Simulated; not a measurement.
## Run report: GaSb, single-point calculation

The run: single-point calculation of GaSb (2 atoms in the cell). Method and program: DFT PBE, scalar-relativistic, plane waves, PAW, no spin polarisation.

The structure derives from a Materials Project entry.

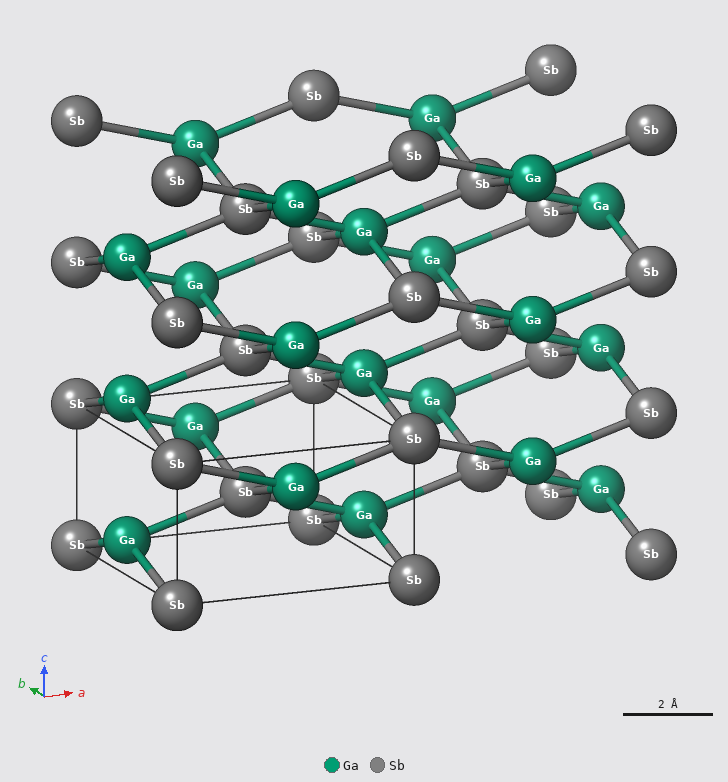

Figure 1. The structure as given in the input (ball-and-stick view of the cell 2 times as large as that of the calculation, set on its symmetry axes, repeated 2 × 1 × 3, seen slightly off an axis). Near neighbours in the crystal (not all of them lie inside the picture): Ga has 4 Sb at 3.01 Å; Sb has 4 Ga at 3.01 Å.

### Key numbers

```json
{"quantity": "outcome", "value": "converged"}
{"quantity": "space group (tolerance 0.01 Å)", "value": "I-4m2 (119)"}
{"quantity": "electrons treated", "value": "28"}
{"quantity": "free energy", "value": "−10267.3361 eV"}
{"quantity": "Fermi energy", "value": "8.110 eV"}
{"quantity": "gap on the k-point mesh", "value": "none (metallic)"}
{"quantity": "pressure", "value": "−4.90 GPa"}
{"quantity": "largest force (length of the vector)", "value": "under 0.001 eV/Å"}
{"quantity": "hardware", "value": "1 thread of AMD EPYC (Zen 5), 32 GiB of memory available, shared host"}
{"quantity": "wall time", "value": "9.8 s"}
{"quantity": "peak memory", "value": "0.68 GiB"}
```

### The input
```yaml
crystal:
  lattice:
    - [-2.8948, 2.8948, 1.64435]
    - [2.8948, -2.8948, 1.64435]
    - [2.8948, 2.8948, -1.64435]
  atoms:
    - { symbol: Ga, position: [0.25, 0.75, 0.5] }
    - { symbol: Sb, position: [0.0, 0.0, 0.0] }
basis:
  ecutwfc: 420
kpoints:
  mp_grid: { grid: [16, 16, 16] }
hamiltonian:
  xc: pbe
scf:
  occupations: { method: gaussian, width: 0.15 }
output:
  forces: true
  stress: true
  eigenvalues: true
```

Command:
```bash
dft run input.yaml --threads 1 --pin off --max-ram 2048MiB --backend cpu --events-out ev --progress --plain --runs-dir out
```

### Output
```
Engine: dft, x86_64-unknown-linux-gnu
Pseudopotentials: kind: paw
Pseudopotential: Ga, paw, valence charge 13, recommended cutoff 420 eV (normal), Ga.paw
Pseudopotential: Sb, paw, valence charge 15, recommended cutoff 420 eV (normal), Sb.paw
Functional definition: PBE
  parameter kappa = 0.804
  parameter beta = 0.06672455060314922
  exchange = pbe_x(kappa = kappa, mu = beta*pi^2/3)
  correlation = pbe_c(beta = beta)
Crystal: 2 atoms, lattice volume = 55.118 Å³
Basis set: ecut = 420 eV, 1109 PW (Γ), exchange–correlation on 60×60×60 points (8 copies of the dense FFT grid, shifted against one another)
Bands: 18, of which v1, the nominal top of the filled ones, is band 14 counted from 1 (13 counted from 0)
Symmetry: 8 space group operations
Space group: I-4m2 (ITA 119), of the structure as read, at distance tolerance 3.8e-5 Å
k-points: 349 of 4096 (time reversal used)
Non-local potential: Ga, projectors of the file, l = 0: 2, l = 1: 2, l = 2: 3, l = 3: 1
Non-local potential: Sb, projectors of the file, l = 0: 2, l = 1: 2, l = 2: 2, l = 3: 2
PAW form: soft (Blöchl's): semilocal exchange-correlation on the pseudo side does not see the compensation charge
PAW one-centre angular grid: Ga, 590 points (default); XC on 64 Gauss nodes
PAW one-centre angular grid: Sb, 590 points (default); XC on 64 Gauss nodes
Initial density: superposition of atomic densities (neutral atoms: chi_scale 0, normalization atom), corrected by the library's trained network
Initial wavefunctions: pseudopotential atomic-orbital guess
Functional: x = pbe(κ = 0.804, μ = 0.2195149727645171), c = pbe(β = 0.06672455060314922)
SCF iter   1: F=—  HF=-10267.337240 eV  |F-HF|=—  |Δ(HF+E_count)|=         —  Δρ=1.41e-3  dr2=1.31e-3  ethr=1.77e-3  ⟨swp⟩=5.3  Hψ=30348  notcnv=0
preconditioner: auto → Kerker (q_TF=auto, 2.437 Å⁻¹)  [metal: Δε(μ)=0.013 eV  Ē_g=13.794 eV  σ=0.150 eV  W_gap=0.05  n_scr=16 (ndim 8)  ℏωp=21.2 eV  f_vac=0.000  D(μ)=0.92/eV (n_scr^D=4)]
SCF iter   2: F=—  HF=-10267.336177 eV  |F-HF|=—  |Δ(HF+E_count)|=   1.06e-3  Δρ=8.97e-4  dr2=6.29e-4  ethr=4.69e-6  ⟨swp⟩=2.8  Hψ=14890  notcnv=0
SCF iter   3: F=—  HF=-10267.336267 eV  |F-HF|=—  |Δ(HF+E_count)|=   8.94e-5  Δρ=6.26e-4  dr2=1.23e-4  ethr=2.25e-6  ⟨swp⟩=2.0  Hψ=9586  notcnv=0
SCF iter   4: F=—  HF=-10267.336126 eV  |F-HF|=—  |Δ(HF+E_count)|=   1.41e-4  Δρ=2.20e-4  dr2=1.59e-5  ethr=4.38e-7  ⟨swp⟩=2.0  Hψ=9254  notcnv=0
SCF iter   5: F=—  HF=-10267.336115 eV  |F-HF|=—  |Δ(HF+E_count)|=   1.15e-5  Δρ=1.06e-4  dr2=4.24e-6  ethr=5.67e-8  ⟨swp⟩=2.1  Hψ=10164  notcnv=0
SCF iter   6: F=—  HF=-10267.336114 eV  |F-HF|=—  |Δ(HF+E_count)|=   1.07e-6  Δρ=2.15e-5  dr2=2.49e-7  ethr=1.52e-8  ⟨swp⟩=2.0  Hψ=11148  notcnv=0
SCF iter   7: F=-10267.336114 eV  HF=-10267.336114 eV  |F-HF|=1.82e-8  |Δ(HF+E_count)|=   3.85e-9  Δρ=7.90e-6  dr2=2.03e-8  ethr=3.57e-10  ⟨swp⟩=5.4  Hψ=24817  notcnv=0
SCF 1 converged in 7 iterations: F = -10267.336114 eV  dr2 = 2.03e-8
  greatest PAW one-centre occupation: 0.996 electrons in one spin orbital (limit 2), on the Sb atom at site 1 (counted from 0), in its partial waves of l = 2
```

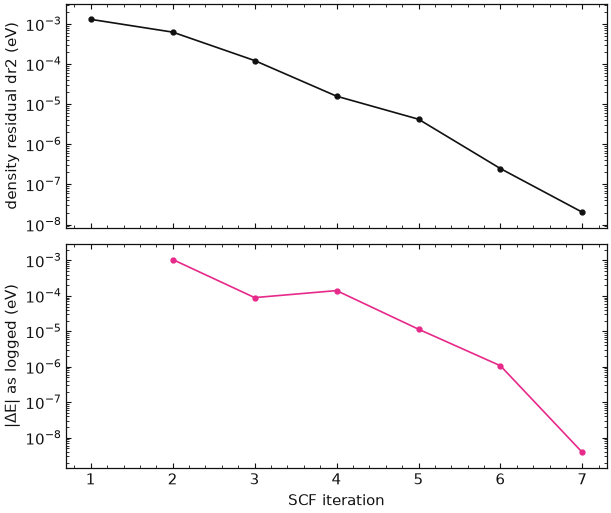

Figure 2. Convergence of the self-consistent field: density residual dr2 and size of the energy change against the SCF iteration. The residual falls at every step.

```
SCF converged after 7 iterations
Free energy (F): -10267.336114 eV
Harris-Foulkes:  -10267.336114 eV  (|F-HF|=1.82e-8)
Internal energy: -10267.325849 eV  (E = F + TS)
E sigma→0 (E₀):  -10267.330982 eV
Entropy (-TS):   -0.010264 eV (-5.132 meV/atom)
Fermi energy:    8.110155 eV
--- Per-component energies (eV) ---
  E_band       = -244.449957
  E_kinetic    = 318.340874
  E_local      = -3556.464942  (includes V_loc(G=0)·N_el)
  E_nonlocal   = 784.273191
  E_hartree    = 1630.943103
  E_xc         = -205.992324
  E_vxc        = -151.897287  (∫ρ·V_xc dr)
  E_paw        = -6561.120091  (= ΣΔE_a)
  E_vpaw       = -900.596608  (= ΣTr[D̂ρ^β])
  E_aug_tail   = -0.000117  (compensation charges beyond the density's cutoff)
  E_ewald      = -2677.305545
  E_smearing   = -0.010264  (= −TS)
  E_closure    = -0.000000  (closes the sum)
  Σ components = -10267.336114   (vs F -10267.336114, Δ=0.00e0)
--- Forces (eV/Å), atoms counted from 1 ---
  atom   1  Ga     0.00000000     0.00000000    -0.00000000
  atom   2  Sb    -0.00000000     0.00000000    -0.00000000
  max |Σ_I F_I| component: 3.47e-17 eV/Å
--- Stress (GPa, compression-positive) ---
       -5.126669       0.000000       0.000000
        0.000000      -5.126669       0.000000
        0.000000       0.000000      -4.461107
  P = ⅓ Tr σ = -4.9048 GPa (-49.048 kbar)
--- Band table (eV; the first three rows and the last of 349) ---
  k-point 0: bands = ["-20.7789", "-20.7078", "-20.7078", "-20.6851", "-20.6851", "-6.7118", "-6.6301", "-6.6252", "-6.6249", "-6.6249", "-2.9139", "4.6674", "6.5191", "6.5191", "11.7481", "12.5451", "14.4336", "14.4336"]
  k-point 1: bands = ["-20.7789", "-20.7078", "-20.7077", "-20.6851", "-20.6849", "-6.7116", "-6.6307", "-6.6252", "-6.6247", "-6.6246", "-2.8852", "4.3988", "6.5540", "6.7323", "11.9011", "12.4973", "14.1504", "14.2571"]
  k-point 2: bands = ["-20.7789", "-20.7078", "-20.7076", "-20.6852", "-20.6846", "-6.7111", "-6.6320", "-6.6252", "-6.6240", "-6.6239", "-2.7998", "3.8159", "6.6581", "7.1605", "12.3381", "12.3456", "13.6231", "13.8159"]
  k-point 348: bands = ["-20.7788", "-20.7064", "-20.7064", "-20.6882", "-20.6784", "-6.7081", "-6.6734", "-6.6213", "-6.6213", "-6.6074", "-0.9556", "2.4926", "3.9086", "3.9086", "11.4158", "13.0867", "16.9884", "16.9884"]
```

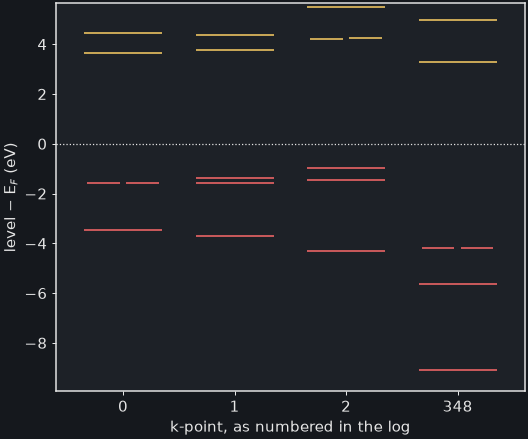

Figure 3. Kohn–Sham levels near the Fermi level (dotted) at the few k-points that the log prints; levels within 0.02 eV of each other stand side by side. The system is metallic on the full mesh.
